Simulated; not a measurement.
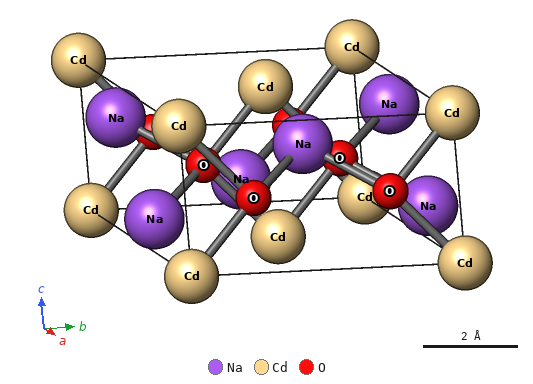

Structure drawing (ball-and-stick), viewed slightly off an axis. Lines trace the edges of the conventional unit cell. Cell: a = 8.19 Å, b = 6.10 Å, c = 3.27 Å, α = 90.00°, β = 108.60°, γ = 90.00°.

The model was built from a structure type filled with these elements by a generator (whether the compound takes this form wasn't checked). Earlier steps of the study may have refined or changed the cell and positions. It went into a calculation with the program.

Describe the arrangement of the atoms.

It has the composition Na₂CdO₂. The structure has C2/m (No. 12) symmetry and a base-centred monoclinic lattice. In the cell are 4 Na, 2 Cd, 4 O, which makes 2 formula units. Cd is linked to four O in a square planar arrangement at about 2.2 Å. The neighbours of O are four Na and two Cd (about 2.4 to 2.8 Å to Na, 2.2 Å to Cd). The bonds build Na2CdO2 layers parallel to (100).

Setup: DFT PBE, scalar-relativistic, plane waves, PAW; wavefunction cutoff 420 eV, k-points about 0.17 Å⁻¹ apart, Gaussian smearing of 0.01 eV, no spin polarisation.

Metal or not?

A semiconductor at this level, with a gap of 0.06 eV, indirect.

How are the electrons shared out in a Bader analysis?

Na +0.84 e; Cd +0.91 e; O -1.30 e.

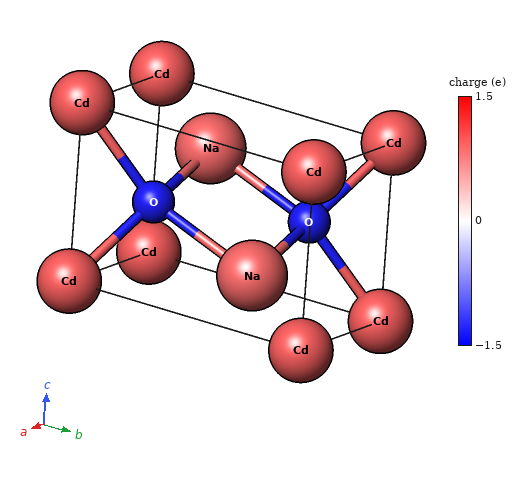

The atoms coloured by those charges. The run's cell of 5 atoms is drawn, so axes and origin can differ from the first picture.

Are forces and stress small enough to call this relaxed?

Yes. All forces vanish to within 0.01 eV/Å. The pressure is 0.0 GPa, close to zero.

Run time: the PBE single point behind this (5 atoms in its input) took 1.7 min (wall time) on one thread of Arm Neoverse V2, with a peak memory of 0.92 GiB. The command was `dft run input.yaml --threads 1 --pin off --max-ram 2560MiB --backend cpu --events-out ev --progress --plain --runs-dir out`. The host was shared with other jobs. The program was a development build.
